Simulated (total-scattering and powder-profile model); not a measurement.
# Ti₄Al₂CN: one structure, two pair distribution functions

Ti₄Al₂CN (space group P3̄m1, No. 164), a = 3.037 Å and c = 13.644 Å (computed by DFT). Both functions were computed from this structure, cut at Q = 24 Å⁻¹.

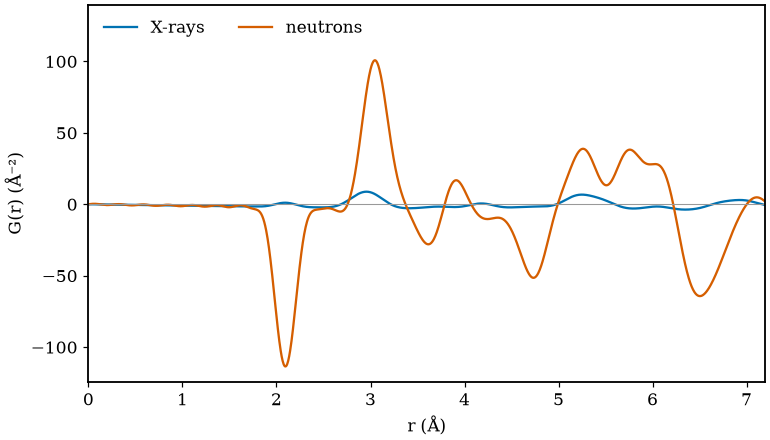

Every pair of atoms contributes at the same distance to both curves, but not with the same weight, since it counts by the product of what both atoms scatter. N–N pairs, nearest at 3.04 Å, have a weight of 0.19 with X-rays and 66.94 with neutrons (1 would be a pair of average scatterers). X-rays weigh atoms by their electrons (Ti 22, Al 13, N 7 and C 6), neutrons by nuclear scattering lengths (Ti −3.4 fm, Al 3.4 fm, N 9.4 fm and C 6.6 fm). The structure is taken as given: this run doesn't tell whether it is the form that the compound takes at room conditions.
